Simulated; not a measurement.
# BO (doublet): correlated methods under varied settings at distance B1–O2 = 1.348 Å

Aim: run BO (doublet) at one geometry under a spread of methods and options, and see what each costs and gives.

Method: the settings change from run to run; program: unnamed code, Gaussian basis.

22 further runs of the same task are left out: 4 for a known fault of the program, 15 that didn't finish, 3 set aside as unsound or not needed.

## 1. The geometry

The geometry derives from a PBE0/def2-TZVP stationary point (not a proven minimum). One bond is set to the value named and the two fragments are kept rigid.

2 atoms, charge 0, spin multiplicity 2.

Atoms are counted from 1 here; the program's logs count them from 0.

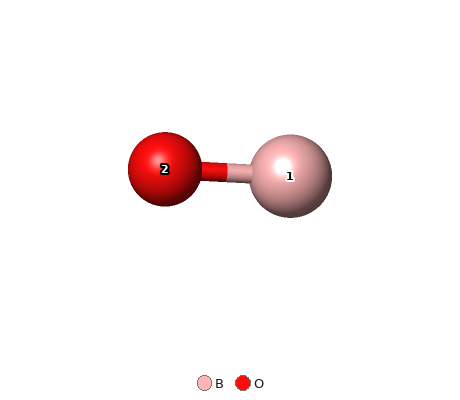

The geometry (boron pink, oxygen red); atoms are numbered from 1 in the order of the file.

## 2. CASSCF(1,2)/6-31G

File in.yaml:

```yaml
crystal:
  periodic: [false, false, false]
  atoms:
    - {symbol: B, position_ang: [0.000000, 0.000000, 0.000000]}
    - {symbol: O, position_ang: [0.000000, 0.000000, 1.348000]}
basis:
  gaussian: {orbitals: 6-31G}
magnetization: {spin_polarized: false, initial_magnetization: 1}
correlation: {active_space: {window: {electrons: 1, orbitals: 2}}}
output: {forces: true}
```

Command:

```bash
dft run in.yaml --threads 1 --pin off --events-out ev --progress --plain --max-ram 2393MiB
```

Log:

```text
Functional definition: HF
  name "HF"
  cite "Fock, Z. Phys. 61, 126 (1930) doi:10.1007/BF01340294"
  parent pbe
  exchange = exact_x
  correlation = 0
201 factors; integrals over basis functions are off by at most 1.3e-4 eV
mean field evaluation 1: about -2701.6116 eV, gradient 3.8e1 eV
mean field evaluation 2: about -2701.6149 eV, gradient 3.8e1 eV
mean field evaluation 4: about -2705.6586 eV, gradient 4.1e0 eV
mean field evaluation 8: about -2705.9483 eV, gradient 3.4e-1 eV
mean field evaluation 16: about -2700.8173 eV, gradient 3.6e1 eV
mean field -2705.95067161 eV, -99.4418530223 hartree, gradient 1.7e-6 eV, S^2 0.750000; 4 other end points of the search recorded, 0 dependent functions left out
reference -2705.95067161 eV, -99.4418530223 hartree; 7, 6 occupied and 11, 12 virtual orbitals, 201 factors
state -2705.95067161 eV, -99.4418530223 hartree
the calculation of the forces begins
Total energy: -2705.95067161 eV, -99.4418530223 hartree
Atom 0 at     0.000000     0.000000     0.000000 Å, force    -0.000000    -0.000000     8.714113 eV/Å
Atom 1 at     0.000000     0.000000     1.348000 Å, force     0.000000     0.000000    -8.714113 eV/Å
Dipole moment:    -0.000000     0.000000    -0.772617 e Å
```

Run time: 0.25 s. Hardware: 1 thread of Arm Neoverse V1, shared host.

From the report: 2 determinants; active occupations 1.00, 0.00. With so small a space the active step adds no correlation: the energy is the mean field's.

## 3. MRCISD+Q(relaxed)(1,4)/6-31G

Edit in.yaml of step 2 so:

```diff
@@ -8,3 +8,2 @@
 magnetization: {spin_polarized: false, initial_magnetization: 1}
-correlation: {active_space: {window: {electrons: 1, orbitals: 2}}}
-output: {forces: true}
+correlation: {method: fic_mrcisd_q_relaxed, electrons: outside_noble_gas, active_space: {window: {electrons: 1, orbitals: 4}}}
```

Launched as before.

Log:

```text
Functional definition: HF
  name "HF"
  cite "Fock, Z. Phys. 61, 126 (1930) doi:10.1007/BF01340294"
  parent pbe
  exchange = exact_x
  correlation = 0
201 factors; integrals over basis functions are off by at most 1.3e-4 eV
mean field evaluation 1: about -2701.6116 eV, gradient 3.8e1 eV
mean field evaluation 2: about -2701.6149 eV, gradient 3.8e1 eV
mean field evaluation 4: about -2705.6586 eV, gradient 4.1e0 eV
mean field evaluation 8: about -2705.9483 eV, gradient 3.4e-1 eV
mean field evaluation 16: about -2700.8173 eV, gradient 3.6e1 eV
mean field -2705.95067161 eV, -99.4418530223 hartree, gradient 1.7e-6 eV, S^2 0.750000; 4 other end points of the search recorded, 0 dependent functions left out
reference -2705.95067161 eV, -99.4418530223 hartree; 7, 6 occupied and 11, 12 virtual orbitals, 201 factors
state -2705.95067161 eV, -99.4418530223 hartree
contracted CI cycle   1: correlation 0.00000000 eV, 0.0000000000 hartree, residual 1.99e1 eV
contracted CI cycle   2: correlation -4.52531693 eV, -0.1663023300 hartree, residual 3.73e0 eV
contracted CI cycle   3: correlation -4.87077953 eV, -0.1789978463 hartree, residual 1.89e0 eV
contracted CI cycle   4: correlation -4.93379793 eV, -0.1813137298 hartree, residual 6.27e-1 eV
contracted CI cycle   5: correlation -4.94191591 eV, -0.1816120599 hartree, residual 2.03e-1 eV
contracted CI cycle   6: correlation -4.94265354 eV, -0.1816391675 hartree, residual 5.76e-2 eV
contracted CI cycle   7: correlation -4.94272094 eV, -0.1816416444 hartree, residual 2.00e-2 eV
contracted CI cycle   8: correlation -4.94272865 eV, -0.1816419277 hartree, residual 5.81e-3 eV
contracted CI cycle   9: correlation -4.94272946 eV, -0.1816419572 hartree, residual 2.20e-3 eV
contracted CI cycle  10: correlation -4.94272958 eV, -0.1816419618 hartree, residual 1.01e-3 eV
contracted CI cycle  11: correlation -4.94272962 eV, -0.1816419631 hartree, residual 4.82e-4 eV
state -2705.95067161 eV, -99.4418530223 hartree; corrected -2711.40258268 eV, -99.6422070589 hartree
state -2704.75548339 eV, -99.3979306655 hartree
contracted CI cycle   1: correlation 0.00000000 eV, 0.0000000000 hartree, residual 1.68e1 eV
contracted CI cycle   2: correlation -3.44908321 eV, -0.1267514699 hartree, residual 3.33e0 eV
contracted CI cycle   3: correlation -3.71554876 eV, -0.1365438986 hartree, residual 1.64e0 eV
contracted CI cycle   4: correlation -3.77896514 eV, -0.1388744075 hartree, residual 6.56e-1 eV
contracted CI cycle   5: correlation -3.78882475 eV, -0.1392367413 hartree, residual 2.55e-1 eV
contracted CI cycle   6: correlation -3.79026283 eV, -0.1392895899 hartree, residual 9.98e-2 eV
contracted CI cycle   7: correlation -3.79055394 eV, -0.1393002881 hartree, residual 4.37e-2 eV
contracted CI cycle   8: correlation -3.79060557 eV, -0.1393021852 hartree, residual 2.23e-2 eV
contracted CI cycle   9: correlation -3.79062191 eV, -0.1393027859 hartree, residual 1.39e-2 eV
contracted CI cycle  10: correlation -3.79062748 eV, -0.1393029904 hartree, residual 6.03e-3 eV
contracted CI cycle  11: correlation -3.79062837 eV, -0.1393030231 hartree, residual 2.50e-3 eV
contracted CI cycle  12: correlation -3.79062850 eV, -0.1393030280 hartree, residual 9.94e-4 eV
state -2704.75548339 eV, -99.3979306655 hartree; corrected -2708.86881322 eV, -99.5490927488 hartree
state -2705.95067161 eV, -99.4418530223 hartree; corrected -2711.40258268 eV, -99.6422070589 hartree
WARN: 3 active orbitals are nearly empty or full. The corrections depend on them more than the energy does, and are more stable in an active space without them
Total energy: -2711.40258268 eV, -99.6422070589 hartree
```

It took 1.3 s on 1 thread of Arm Neoverse V1, shared host.

From the report: 2 determinants; active occupations 1.00, 0.00, 0.00, 0.00. The report marks this result as in doubt.

## 4. CASSCF(5,4)/def2-SVPD

File in.yaml:

```yaml
crystal:
  periodic: [false, false, false]
  atoms:
    - {symbol: B, position_ang: [0.000000, 0.000000, 0.000000]}
    - {symbol: O, position_ang: [0.000000, 0.000000, 1.348000]}
basis:
  gaussian: {orbitals: def2-SVPD}
magnetization: {spin_polarized: false, initial_magnetization: 1}
hamiltonian: {pseudopotentials: {relativity: none}}
correlation: {active_space: {window: {electrons: 5, orbitals: 4}}}
output: {forces: true}
```

The command is unchanged.

Log:

```text
Functional definition: HF
  name "HF"
  cite "Fock, Z. Phys. 61, 126 (1930) doi:10.1007/BF01340294"
  parent pbe
  exchange = exact_x
  correlation = 0
420 factors; integrals over basis functions are off by at most 6.1e-4 eV
mean field evaluation 1: about -2700.4711 eV, gradient 4.0e1 eV
mean field evaluation 2: about -2700.4728 eV, gradient 4.0e1 eV
mean field evaluation 4: about -2704.6292 eV, gradient 5.3e0 eV
mean field evaluation 8: about -2704.9629 eV, gradient 3.7e-1 eV
mean field evaluation 16: about -2703.7029 eV, gradient 2.5e-1 eV
mean field -2704.96507201 eV, -99.4056329052 hartree, gradient 4.5e-6 eV, S^2 0.750000; 4 other end points of the search recorded, 0 dependent functions left out
reference -2704.96507201 eV, -99.4056329052 hartree; 7, 6 occupied and 36, 37 virtual orbitals, 420 factors
state -2705.84172035 eV, -99.4378491375 hartree
the calculation of the forces begins
Total energy: -2705.84172035 eV, -99.4378491375 hartree
Atom 0 at     0.000000     0.000000     0.000000 Å, force     0.000000    -0.000000     9.258949 eV/Å
Atom 1 at     0.000000     0.000000     1.348000 Å, force     0.000000     0.000000    -9.258949 eV/Å
Dipole moment:     0.000000     0.000000    -0.639422 e Å
```

It took 1.1 s on 1 thread of Arm Neoverse V1, shared host.

From the report: 24 determinants; active occupations 1.99, 1.92, 1.01, 0.08.

## 5. NEVPT2(1,9)/6-31G

File in.yaml:

```yaml
crystal:
  periodic: [false, false, false]
  atoms:
    - {symbol: B, position_ang: [0.000000, 0.000000, 0.000000]}
    - {symbol: O, position_ang: [0.000000, 0.000000, 1.348000]}
basis:
  gaussian: {orbitals: 6-31G}
magnetization: {spin_polarized: false, initial_magnetization: 1}
correlation: {method: sc_nevpt2, electrons: valence, active_space: {window: {electrons: 1, orbitals: 9}}}
```

Same command.

Log:

```text
Functional definition: HF
  name "HF"
  cite "Fock, Z. Phys. 61, 126 (1930) doi:10.1007/BF01340294"
  parent pbe
  exchange = exact_x
  correlation = 0
201 factors; integrals over basis functions are off by at most 1.3e-4 eV
mean field evaluation 1: about -2701.6116 eV, gradient 3.8e1 eV
mean field evaluation 2: about -2701.6149 eV, gradient 3.8e1 eV
mean field evaluation 4: about -2705.6586 eV, gradient 4.1e0 eV
mean field evaluation 8: about -2705.9483 eV, gradient 3.4e-1 eV
mean field evaluation 16: about -2700.8173 eV, gradient 3.6e1 eV
mean field -2705.95067161 eV, -99.4418530223 hartree, gradient 1.7e-6 eV, S^2 0.750000; 4 other end points of the search recorded, 0 dependent functions left out
reference -2705.95067161 eV, -99.4418530223 hartree; 7, 6 occupied and 11, 12 virtual orbitals, 201 factors
state -2705.95067161 eV, -99.4418530223 hartree
state -2705.95067161 eV, -99.4418530223 hartree; corrected -2710.71772168 eV, -99.6170388815 hartree
state -2704.75548339 eV, -99.3979306655 hartree
state -2704.75548339 eV, -99.3979306655 hartree; corrected -2707.85032165 eV, -99.5116638737 hartree
state -2705.95067161 eV, -99.4418530223 hartree; corrected -2710.71772168 eV, -99.6170388815 hartree
WARN: 8 active orbitals are nearly empty or full. The corrections depend on them more than the energy does, and are more stable in an active space without them
Total energy: -2710.71772168 eV, -99.6170388815 hartree
```

It took 0.78 s on 1 thread of Arm Neoverse V1, shared host.

From the report: 5 determinants; active occupations 1.00, 0.00, 0.00, 0.00, 0.00, 0.00, 0.00, 0.00, 0.00. The report marks this result as in doubt.

## 6. BCCD(T) on UHF/def2-SVPD

File in.yaml:

```yaml
crystal:
  periodic: [false, false, false]
  atoms:
    - {symbol: B, position_ang: [0.000000, 0.000000, 0.000000]}
    - {symbol: O, position_ang: [0.000000, 0.000000, 1.348000]}
basis:
  gaussian: {orbitals: def2-SVPD}
magnetization: {spin_polarized: true, initial_magnetization: 1}
hamiltonian: {pseudopotentials: {relativity: scalar}}
correlation: {method: bccd_t, electrons: outside_noble_gas}
accuracy: high
scf: {lower_state_search: off}
```

The command is unchanged.

Log:

```text
Functional definition: HF
  name "HF"
  cite "Fock, Z. Phys. 61, 126 (1930) doi:10.1007/BF01340294"
  parent pbe
  exchange = exact_x
  correlation = 0
these checks for a lower state are left out or cut short: stability, starts, cluster_reference, orbital_swaps, neighbouring_geometries, increment
776 factors; integrals over basis functions are off by at most 3.5e-9 eV
mean field evaluation 1: about -2702.0104 eV, gradient 2.9e1 eV
mean field evaluation 2: about -2702.0137 eV, gradient 2.9e1 eV
mean field evaluation 4: about -2706.2536 eV, gradient 3.0e0 eV
mean field evaluation 8: about -2706.5412 eV, gradient 5.7e-1 eV
mean field evaluation 16: about -2706.5919 eV, gradient 6.0e-6 eV
mean field -2706.59189811 eV, -99.4654176616 hartree, gradient 5.3e-8 eV, S^2 0.881900; 0 other end points of the search recorded, 0 dependent functions left out
2 core orbitals not correlated: weight in the atoms' cores, before any rotation towards them, 1.000 or more for the frozen orbitals, at most 0.000 for the correlated occupied ones
reference -2706.59189811 eV, -99.4654176616 hartree; 5, 4 occupied and 36, 37 virtual orbitals, 776 factors
second order -7.13238565 eV of doubles, -0.00000000 eV of singles
cycle   1  -6.65861285 eV  change    4.7e-1 eV  update   1.2e-1
cycle   2  -7.00468392 eV  change   -3.5e-1 eV  update   6.4e-2
cycle   3  -7.12876036 eV  change   -1.2e-1 eV  update   3.7e-2
cycle   4  -7.15193806 eV  change   -2.3e-2 eV  update   2.2e-2
cycle   5  -7.14240824 eV  change    9.5e-3 eV  update   1.3e-2
cycle   6  -7.14587208 eV  change   -3.5e-3 eV  update   5.3e-3
cycle   7  -7.14280436 eV  change    3.1e-3 eV  update   2.1e-3
cycle   8  -7.14196005 eV  change    8.4e-4 eV  update   6.1e-4
cycle   9  -7.14200182 eV  change   -4.2e-5 eV  update   1.9e-4
cycle  10  -7.14192578 eV  change    7.6e-5 eV  update   8.4e-5
cycle  11  -7.14184154 eV  change    8.4e-5 eV  update   4.2e-5
cycle  12  -7.14186227 eV  change   -2.1e-5 eV  update   2.3e-5
cycle  13  -7.14184520 eV  change    1.7e-5 eV  update   1.3e-5
cycle  14  -7.14183749 eV  change    7.7e-6 eV  update   6.3e-6
cycle  15  -7.14184142 eV  change   -3.9e-6 eV  update   3.2e-6
cycle  16  -7.14183922 eV  change    2.2e-6 eV  update   1.7e-6
cycle  17  -7.14183945 eV  change   -2.3e-7 eV  update   8.9e-7
cycle  18  -7.14183962 eV  change   -1.7e-7 eV  update   3.9e-7
cycle  19  -7.14183934 eV  change    2.8e-7 eV  update   1.7e-7
cycle  20  -7.14183931 eV  change    3.3e-8 eV  update   6.2e-8
cycle  21  -7.14183873 eV  change    5.8e-7 eV  update   1.0e-7
cycle  22  -7.14183877 eV  change   -4.1e-8 eV  update   4.3e-8
cycle  23  -7.14183872 eV  change    5.3e-8 eV  update   1.9e-8
cycle  24  -7.14183871 eV  change    4.9e-9 eV  update   9.3e-9
cycle  25  -7.14183871 eV  change  -1.1e-10 eV  update   5.4e-9
cycle  26  -7.14183871 eV  change  -3.0e-10 eV  update   3.1e-9
cycle  27  -7.14183871 eV  change   -1.3e-9 eV  update   1.4e-9
cycle  28  -7.14183871 eV  change   7.2e-11 eV  update  5.5e-10
perturbative correction -0.44876686 eV, -0.0164918779 hartree
Total energy: -2714.18250368 eV, -99.7443672714 hartree
Relativity: scalar
Checks for a lower state left out: stability, starts, cluster_reference, orbital_swaps, neighbouring_geometries, increment
```

Wall time 2.4 s (1 thread of Arm Neoverse V1, shared host).

From the report: ⟨S²⟩ of the determinant 0.882 (pure doublet: 0.75); correlation -7.5906 eV; largest double amplitude 0.06.

## 7. CCSDT/def2-mTZVP

File in.yaml:

```yaml
crystal:
  periodic: [false, false, false]
  atoms:
    - {symbol: B, position_ang: [0.000000, 0.000000, 0.000000]}
    - {symbol: O, position_ang: [0.000000, 0.000000, 1.348000]}
basis:
  gaussian: {orbitals: def2-mTZVP}
magnetization: {spin_polarized: false, initial_magnetization: 1}
hamiltonian: {xc: {name: PBE0}}
correlation: {method: ccsdt, electrons: outside_noble_gas}
scf: {lower_state_search: off}
```

Launched as before.

Log:

```text
Functional definition: PBE0
  name "PBE0"
  cite "Adamo & Barone, J. Chem. Phys. 110, 6158 (1999) doi:10.1063/1.478522"
  cite "Perdew, Burke & Ernzerhof, Phys. Rev. Lett. 77, 3865 (1996) doi:10.1103/PhysRevLett.77.3865"
  parent pbe
  parameter a = 0.25
  parameter kappa = 0.804
  parameter beta = 0.06672455060314922
  exchange = (1 - a)*pbe_x(kappa = kappa, mu = beta*pi^2/3) + a*exact_x
  correlation = pbe_c(beta = beta)
these checks for a lower state are left out or cut short: stability, starts, cluster_reference, orbital_swaps, neighbouring_geometries, increment
660 factors; integrals over basis functions are off by at most 2.5e-7 eV
mean field evaluation 1: about -2712.3353 eV, gradient 5.7e1 eV
mean field evaluation 2: about -2712.3353 eV, gradient 5.7e1 eV
mean field evaluation 4: about -2717.7395 eV, gradient 2.0e1 eV
mean field evaluation 8: about -2718.8823 eV, gradient 3.4e-1 eV
mean field evaluation 16: about -2718.8826 eV, gradient 1.5e-6 eV
mean field -2718.88258193 eV, -99.9170919611 hartree, gradient 1.5e-6 eV, S^2 0.750000; 0 other end points of the search recorded, 0 dependent functions left out
2 core orbitals not correlated: weight in the atoms' cores, before any rotation towards them, 1.000 or more for the frozen orbitals, at most 0.000 for the correlated occupied ones
reference -2707.60985687 eV, -99.5028269559 hartree; 5, 4 occupied and 36, 37 virtual orbitals, 660 factors
second order -8.22221216 eV of doubles, -0.31936361 eV of singles
cycle   1  -7.06531924 eV  change     1.5e0 eV  update   1.9e-1
cycle   2  -7.90667320 eV  change   -8.4e-1 eV  update   1.7e-1
cycle   3  -8.18117529 eV  change   -2.7e-1 eV  update   3.0e-2
cycle   4  -8.28475991 eV  change   -1.0e-1 eV  update   1.7e-2
cycle   5  -8.26289271 eV  change    2.2e-2 eV  update   8.8e-3
cycle   6  -8.25093432 eV  change    1.2e-2 eV  update   4.9e-3
cycle   7  -8.25941846 eV  change   -8.5e-3 eV  update   2.2e-3
cycle   8  -8.26115551 eV  change   -1.7e-3 eV  update   1.3e-3
cycle   9  -8.25981063 eV  change    1.3e-3 eV  update   7.9e-4
cycle  10  -8.26044726 eV  change   -6.4e-4 eV  update   4.2e-4
cycle  11  -8.26052215 eV  change   -7.5e-5 eV  update   2.5e-4
cycle  12  -8.26031581 eV  change    2.1e-4 eV  update   1.4e-4
cycle  13  -8.26041354 eV  change   -9.8e-5 eV  update   6.1e-5
cycle  14  -8.26047892 eV  change   -6.5e-5 eV  update   3.5e-5
cycle  15  -8.26044753 eV  change    3.1e-5 eV  update   1.8e-5
cycle  16  -8.26044708 eV  change    4.5e-7 eV  update   1.5e-5
cycle  17  -8.26045635 eV  change   -9.3e-6 eV  update   7.1e-6
cycle  18  -8.26045324 eV  change    3.1e-6 eV  update   5.0e-6
cycle  19  -8.26045674 eV  change   -3.5e-6 eV  update   2.3e-6
cycle  20  -8.26045684 eV  change   -9.2e-8 eV  update   1.0e-6
Total energy: -2715.87031370 eV, -99.8063931455 hartree
Checks for a lower state left out: stability, starts, cluster_reference, orbital_swaps, neighbouring_geometries, increment
```

Run time: 9.5 s. Hardware: 1 thread of Arm Neoverse V1, shared host.

From the report: correlation -8.2605 eV; T1 0.019; largest double amplitude 0.07. The orbitals are Kohn-Sham ones, so correlation energy and T1 don't compare with those on Hartree-Fock orbitals.

## 8. The runs in one table

Where basis and cores are those of an earlier FCI/6-31G run (-2711.5719 eV), and the state is the same kind, the miss against it is given. † marks a result that the program doubts.

| level | correlated | functions | energy (eV) | from FCI (meV) | time |
| --- | --- | --- | --- | --- | --- |
| CASSCF(1,2)/6-31G |  | 18 | -2705.9507 | 5621.2 | 0.25 s |
| MRCISD+Q(relaxed)(1,4)/6-31G † | outside noble gas | 18 | -2711.4026 | 169.3 | 1.3 s |
| CASSCF(5,4)/def2-SVPD |  | 43 | -2705.8417 |  | 1.1 s |
| NEVPT2(1,9)/6-31G † | valence | 18 | -2710.7177 |  | 0.78 s |
| BCCD(T) on UHF/def2-SVPD (relativity set) | outside noble gas | 43 | -2714.1825 |  | 2.4 s |
| CCSDT/def2-mTZVP (on PBE0 orbitals) | outside noble gas | 43 | -2715.8703 |  | 9.5 s |

## 9. Summary of results

| quantity | value |
| --- | --- |
| runs | 6 |
| quickest | CASSCF(1,2)/6-31G, 0.25 s |
| slowest | CCSDT/def2-mTZVP (on PBE0 orbitals), 9.5 s |

In words: Total energies in different bases, with other cores or another treatment of relativity can't be set against each other. CCSDT/def2-mTZVP (on PBE0 orbitals) took 38 times as long as CASSCF(1,2)/6-31G; the jobs differ in more than the method. Hartree-Fock, CASSCF and CASCI lack dynamic correlation by design.
